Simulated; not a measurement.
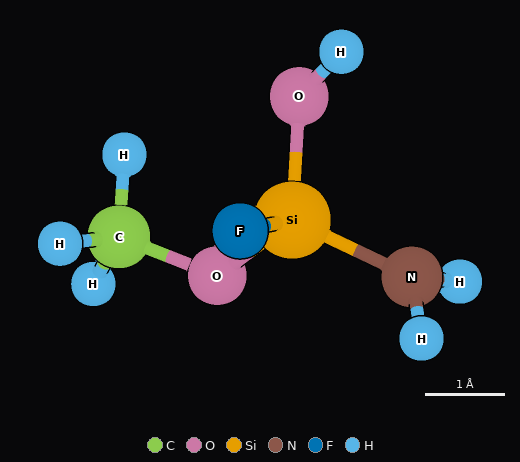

The structure as given in the input (ball-and-stick view, seen at a tilt). Bond lengths as drawn: C–H 1.09 Å, C–O 1.41 Å, F–Si 1.60 Å, H–N 1.01 Å, H–O 0.96 Å, N–Si 1.69 Å and O–Si 1.62 to 1.63 Å.

**Molecular dynamics, with input and output: CH6FNO2Si (part 1 of 2)**

The run: molecular dynamics of CH6FNO2Si. Method and program: RKS revPBE/6-31G*.

The geometry comes from this level: PBE0-D4/def2-TZVP.

Input:
```yaml
crystal:
  periodic: [false, false, false]
  atoms:
    - {symbol: C, position_ang: [-0.124051, 1.694072, 1.110315]}
    - {symbol: O, position_ang: [0.309429, 0.367727, 0.891914]}
    - {symbol: Si, position_ang: [0.168347, -0.442379, -0.502295]}
    - {symbol: N, position_ang: [0.590215, -2.074849, -0.380186]}
    - {symbol: O, position_ang: [-1.369755, -0.228315, -0.998374]}
    - {symbol: F, position_ang: [1.173228, 0.170488, -1.579044]}
    - {symbol: H, position_ang: [0.500758, 2.406000, 0.562115]}
    - {symbol: H, position_ang: [-0.039648, 1.905982, 2.177175]}
    - {symbol: H, position_ang: [-1.165416, 1.826775, 0.803678]}
    - {symbol: H, position_ang: [1.551969, -2.349529, -0.493953]}
    - {symbol: H, position_ang: [0.106741, -2.680353, 0.262038]}
    - {symbol: H, position_ang: [-1.624816, -0.650718, -1.819482]}
basis:
  gaussian: {orbitals: "6-31G*"}
hamiltonian: {xc: {name: revPBE}}
md: {timestep: 1 fs, n_steps: 30, ensemble: nvt_langevin, temperature: 700, initial_velocities: maxwell_boltzmann, friction: 0.01, seed: 44}
```

Hardware: 4 threads of Intel Xeon @ 2.50GHz, 15 GiB of memory available, shared host.

Launch command:
```bash
dft run in.yaml --threads 4 --pin off --events-out ev --progress --plain --max-ram 10444MiB
```

The program's output:
```
Functional definition: revPBE
  name "revPBE"
  cite "Zhang & Yang, Phys. Rev. Lett. 80, 890 (1998) doi:10.1103/PhysRevLett.80.890"
  cite "Perdew, Burke & Ernzerhof, Phys. Rev. Lett. 77, 3865 (1996) doi:10.1103/PhysRevLett.77.3865"
  parameter kappa = 1.245
  parameter beta = 0.06672455060314922
  exchange = pbe_x(kappa = kappa, mu = beta*pi^2/3)
  correlation = pbe_c(beta = beta)
1219 factors; their error is unknown
mean field evaluation 1: about -17296.8420 eV, gradient 9.3e1 eV
mean field evaluation 2: about -17268.6408 eV, gradient 1.5e2 eV
mean field evaluation 4: about -17312.1813 eV, gradient 9.1e0 eV
mean field evaluation 8: about -17312.3178 eV, gradient 2.0e-1 eV
mean field evaluation 16: about -17312.2395 eV, gradient 5.3e-4 eV
mean field -17312.23947580 eV, -636.2130660782 hartree, gradient 6.6e-5 eV, S^2 0.000000; 0 other end points of the search recorded, 0 dependent functions left out
the calculation of the forces begins
reference -17312.23951706 eV, -636.2130675944 hartree; 29, 29 occupied and 77, 77 virtual orbitals, 1219 factors
md step     0: t =     0.00 fs  T =   641.7 K  F+E_penalty+E_count = -17312.23947580 eV  E_kin = 0.995302 eV  (28 SCF iters)
these checks for a lower state are left out or cut short: starts, cluster_reference, orbital_swaps, neighbouring_geometries, increment
1219 factors; their error is unknown
mean field -17312.11165715 eV, -636.2083688294 hartree, gradient 6.5e-6 eV, S^2 0.000000; 0 other end points of the search recorded, 0 dependent functions left out
the calculation of the forces begins
reference -17312.11169858 eV, -636.2083703519 hartree; 29, 29 occupied and 77, 77 virtual orbitals, 1219 factors
md step     1: t =     1.00 fs  T =   556.6 K  F+E_penalty+E_count = -17312.11165715 eV  E_kin = 0.863398 eV  (31 SCF iters)
[... from here on the SCF iterations and repeated set-up lines of each step are left out, up to the last step ...]
md step     2: t =     2.00 fs  T =   473.6 K  F+E_penalty+E_count = -17311.97894571 eV  E_kin = 0.734608 eV  (31 SCF iters)
md step     3: t =     3.00 fs  T =   469.1 K  F+E_penalty+E_count = -17311.97261578 eV  E_kin = 0.727639 eV  (31 SCF iters)
md step     4: t =     4.00 fs  T =   469.8 K  F+E_penalty+E_count = -17311.99963720 eV  E_kin = 0.728687 eV  (31 SCF iters)
md step     5: t =     5.00 fs  T =   474.9 K  F+E_penalty+E_count = -17311.96498997 eV  E_kin = 0.736678 eV  (31 SCF iters)
md step     6: t =     6.00 fs  T =   446.4 K  F+E_penalty+E_count = -17311.87724960 eV  E_kin = 0.692469 eV  (31 SCF iters)
md step     7: t =     7.00 fs  T =   410.2 K  F+E_penalty+E_count = -17311.80087148 eV  E_kin = 0.636311 eV  (31 SCF iters)
md step     8: t =     8.00 fs  T =   385.5 K  F+E_penalty+E_count = -17311.79120016 eV  E_kin = 0.597917 eV  (31 SCF iters)
md step     9: t =     9.00 fs  T =   440.1 K  F+E_penalty+E_count = -17311.86846942 eV  E_kin = 0.682600 eV  (31 SCF iters)
md step    10: t =    10.00 fs  T =   522.7 K  F+E_penalty+E_count = -17311.97809248 eV  E_kin = 0.810759 eV  (30 SCF iters)
md step    11: t =    11.00 fs  T =   599.8 K  F+E_penalty+E_count = -17312.02813601 eV  E_kin = 0.930326 eV  (30 SCF iters)
md step    12: t =    12.00 fs  T =   595.8 K  F+E_penalty+E_count = -17311.94228315 eV  E_kin = 0.924095 eV  (30 SCF iters)
md step    13: t =    13.00 fs  T =   505.9 K  F+E_penalty+E_count = -17311.77915433 eV  E_kin = 0.784769 eV  (30 SCF iters)
md step    14: t =    14.00 fs  T =   488.4 K  F+E_penalty+E_count = -17311.71734118 eV  E_kin = 0.757504 eV  (30 SCF iters)
md step    15: t =    15.00 fs  T =   525.4 K  F+E_penalty+E_count = -17311.76117564 eV  E_kin = 0.814945 eV  (30 SCF iters)
md step    16: t =    16.00 fs  T =   509.5 K  F+E_penalty+E_count = -17311.75301847 eV  E_kin = 0.790353 eV  (31 SCF iters)
md step    17: t =    17.00 fs  T =   468.1 K  F+E_penalty+E_count = -17311.65825964 eV  E_kin = 0.726065 eV  (31 SCF iters)
md step    18: t =    18.00 fs  T =   414.8 K  F+E_penalty+E_count = -17311.53072816 eV  E_kin = 0.643453 eV  (30 SCF iters)
md step    19: t =    19.00 fs  T =   381.9 K  F+E_penalty+E_count = -17311.46565780 eV  E_kin = 0.592416 eV  (30 SCF iters)
md step    20: t =    20.00 fs  T =   411.0 K  F+E_penalty+E_count = -17311.52306840 eV  E_kin = 0.637475 eV  (31 SCF iters)
md step    21: t =    21.00 fs  T =   520.3 K  F+E_penalty+E_count = -17311.68196404 eV  E_kin = 0.806972 eV  (31 SCF iters)
md step    22: t =    22.00 fs  T =   552.8 K  F+E_penalty+E_count = -17311.76922161 eV  E_kin = 0.857385 eV  (30 SCF iters)
md step    23: t =    23.00 fs  T =   476.2 K  F+E_penalty+E_count = -17311.65750209 eV  E_kin = 0.738597 eV  (30 SCF iters)
md step    24: t =    24.00 fs  T =   385.2 K  F+E_penalty+E_count = -17311.50256824 eV  E_kin = 0.597479 eV  (30 SCF iters)
md step    25: t =    25.00 fs  T =   418.0 K  F+E_penalty+E_count = -17311.51223841 eV  E_kin = 0.648374 eV  (31 SCF iters)
md step    26: t =    26.00 fs  T =   461.2 K  F+E_penalty+E_count = -17311.62460695 eV  E_kin = 0.715362 eV  (31 SCF iters)
md step    27: t =    27.00 fs  T =   478.2 K  F+E_penalty+E_count = -17311.68160372 eV  E_kin = 0.741800 eV  (31 SCF iters)
md step    28: t =    28.00 fs  T =   498.1 K  F+E_penalty+E_count = -17311.63433588 eV  E_kin = 0.772560 eV  (31 SCF iters)
md step    29: t =    29.00 fs  T =   426.7 K  F+E_penalty+E_count = -17311.54922272 eV  E_kin = 0.661817 eV  (31 SCF iters)
these checks for a lower state are left out or cut short: starts, cluster_reference, orbital_swaps, neighbouring_geometries, increment
1219 factors; their error is unknown
mean field -17311.53358754 eV, -636.1871251630 hartree, gradient 1.0e-5 eV, S^2 0.000000; 0 other end points of the search recorded, 0 dependent functions left out
the calculation of the forces begins
reference -17311.53362935 eV, -636.1871266997 hartree; 29, 29 occupied and 77, 77 virtual orbitals, 1219 factors
1219 factors; their error is unknown
mean field evaluation 256: about -17311.6113 eV, gradient 6.9e-1 eV
mean field -17311.53358754 eV, -636.1871251630 hartree, gradient 1.2e-5 eV, S^2 0.000000; 1 other end points of the search recorded, 0 dependent functions left out
the calculation of the forces begins
reference -17311.53362935 eV, -636.1871266997 hartree; 29, 29 occupied and 77, 77 virtual orbitals, 1219 factors
md step    30: t =    30.00 fs  T =   358.3 K  F+E_penalty+E_count = -17311.53358754 eV  E_kin = 0.555712 eV  (29 SCF iters)
```

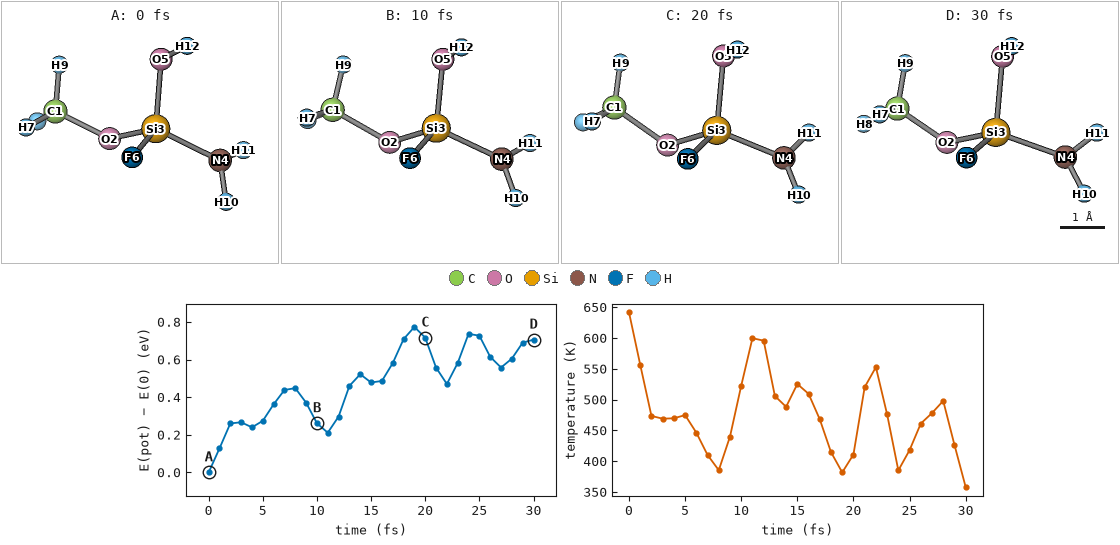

Frames of the molecular dynamics (ball-and-stick, seen at a tilt) above the curves, on which the letters mark them. The trajectory kept here has 31 frames over 30 fs. The temperature starts at 642 K, ranges from 358 to 642 K and averages 455 K over the second half. The potential energy ends 0.706 eV above its first value. After an unweighted best fit of the last frame on the first, the root-mean-square displacement is 0.32 Å, and H7 has moved furthest (0.54 Å).

```
Total energy: -17311.53362935 eV, -636.1871266997 hartree
Atom 0 at    -0.044086     1.729502     0.860213 Å, force     2.076881     2.724457    -0.287702 eV/Å
Atom 1 at     0.429072     0.415111     0.934605 Å, force    -0.005295    -2.329411    -0.744525 eV/Å
Atom 2 at     0.213841    -0.473510    -0.501885 Å, force    -1.899615     0.738143    -1.184012 eV/Å
Atom 3 at     0.366276    -2.192630    -0.458617 Å, force     1.657248     0.795622    -0.137716 eV/Å
Atom 4 at    -1.464804    -0.168636    -1.024580 Å, force     1.929892    -0.162970     1.078270 eV/Å
Atom 5 at     1.205740     0.204220    -1.658526 Å, force    -0.445641    -0.682328     0.855648 eV/Å
Atom 6 at     0.392617     2.218020    -0.100467 Å, force     0.128623     0.039026     1.523658 eV/Å
Atom 7 at     0.294524     2.294154     1.854829 Å, force    -0.843835    -0.872076    -2.035137 eV/Å
Atom 8 at    -1.079291     1.819043     0.602975 Å, force    -1.471428    -0.172476     0.700307 eV/Å
Atom 9 at     1.151512    -2.785621    -0.715947 Å, force     0.532318     0.532663     0.048993 eV/Å
Atom 10 at    -0.400155    -2.799723    -0.357231 Å, force    -1.802253    -0.525999     0.339144 eV/Å
Atom 11 at    -1.550490    -0.205790    -1.993551 Å, force     0.143104    -0.084651    -0.156927 eV/Å
Dipole moment:    -0.050340    -0.346968    -0.241096 e Å
```

Trajectory as extended XYZ (Å, eV, eV/Å), 17 of the 31 frames kept, from step=0 to step=30:
```
12
Properties=species:S:1:pos:R:3:forces:R:3 step=0 time_fs=0.0 energy=-17312.23948 temperature=641.7
C    -0.1241    1.6941    1.1103   -0.1235   0.2373   0.0053
O     0.3094    0.3677    0.8919    0.3505  -0.1111   1.0768
Si    0.1683   -0.4424   -0.5023    0.0249  -0.2490  -0.1254
N     0.5902   -2.0748   -0.3802   -0.0547  -0.4831  -0.2455
O    -1.3698   -0.2283   -0.9984   -1.0582   0.5343   0.3808
F     1.1732    0.1705   -1.5790    0.8544   0.4646  -0.8774
H     0.5008    2.4060    0.5621    0.2244   0.3065  -0.1923
H    -0.0396    1.9060    2.1772    0.0278   0.1110   0.4138
H    -1.1654    1.8268    0.8037   -0.3821   0.0970  -0.0917
H     1.5520   -2.3495   -0.4940    0.5374  -0.1639  -0.0339
H     0.1067   -2.6804    0.2620   -0.2500  -0.3479   0.3770
H    -1.6248   -0.6507   -1.8195   -0.1510  -0.3959  -0.6875
12
Properties=species:S:1:pos:R:3:forces:R:3 step=2 time_fs=2.0 energy=-17311.97895 temperature=473.6
C    -0.1123    1.7209    1.1104   -2.6157  -2.3008  -2.0109
O     0.3260    0.3617    0.9081    0.1103   0.2835   0.8498
Si    0.1619   -0.4447   -0.5035    0.8489  -0.0434   0.3701
N     0.5809   -2.0767   -0.3899   -1.0826  -0.5913   0.0932
O    -1.3622   -0.2321   -0.9921   -1.7512   0.3572  -0.3093
F     1.1763    0.1765   -1.5755    0.6959   0.3912  -0.7591
H     0.4105    2.3639    0.4881    1.7265   1.7621  -1.1770
H    -0.0410    1.9336    2.1180    0.3192   0.7146   2.5521
H    -1.1833    1.8286    0.7628    0.4627  -0.1134   0.5285
H     1.4911   -2.4316   -0.4886    1.8688  -0.2232  -0.3971
H     0.0907   -2.7244    0.2053   -0.6383  -0.1225   0.3726
H    -1.6289   -0.6163   -1.8424    0.0554  -0.1138  -0.1127
12
Properties=species:S:1:pos:R:3:forces:R:3 step=4 time_fs=4.0 energy=-17311.99964 temperature=469.8
C    -0.1054    1.7428    1.1014   -2.0458  -1.7441  -2.2293
O     0.3432    0.3543    0.9272   -0.1331   0.7461   0.5145
Si    0.1595   -0.4474   -0.5057    1.3120   0.1766   0.8304
N     0.5701   -2.0785   -0.4008    0.1054  -2.8003   0.7386
O    -1.3591   -0.2370   -0.9885   -2.1917   0.2111  -0.9392
F     1.1810    0.1808   -1.5715    0.5954   0.3588  -0.6882
H     0.3840    2.3882    0.3846    0.9904   0.6689   0.0857
H    -0.0307    1.9827    2.1353    0.3206   0.5408   1.0675
H    -1.1912    1.8163    0.7405    0.7688  -0.1211   0.8312
H     1.4939   -2.5145   -0.4972    0.0668   0.7927  -0.2525
H     0.0508   -2.7849    0.1682   -0.0583   1.0548  -0.4506
H    -1.6304   -0.5858   -1.8684    0.2695   0.1157   0.4918
12
Properties=species:S:1:pos:R:3:forces:R:3 step=6 time_fs=6.0 energy=-17311.87725 temperature=446.4
C    -0.1050    1.7582    1.0829   -0.0612  -0.4049  -1.2660
O     0.3618    0.3459    0.9475   -0.3595   1.1728   0.0723
Si    0.1589   -0.4511   -0.5083    1.6507   0.3694   1.2011
N     0.5605   -2.0853   -0.4094    0.8509  -3.7259   0.7613
O    -1.3598   -0.2426   -0.9875   -2.0023   0.4680  -0.3705
F     1.1879    0.1842   -1.5697    0.4463   0.2901  -0.5748
H     0.3966    2.4519    0.2865   -0.0633  -0.8329   1.6601
H    -0.0092    2.0506    2.1772    0.1537  -0.0655  -1.2651
H    -1.1686    1.7932    0.7439    0.1254  -0.0054   0.6218
H     1.4969   -2.5700   -0.5160   -0.9980   1.4208  -0.0913
H     0.0098   -2.8119    0.1297    0.2158   1.4223  -0.6501
H    -1.6049   -0.5545   -1.8736    0.0417  -0.1086  -0.0989
```

The run behind this (12 atoms in its input) took 38 s of wall time on 4 threads of Intel Xeon Platinum 8259CL. The machine was shared, and the program was a development build.
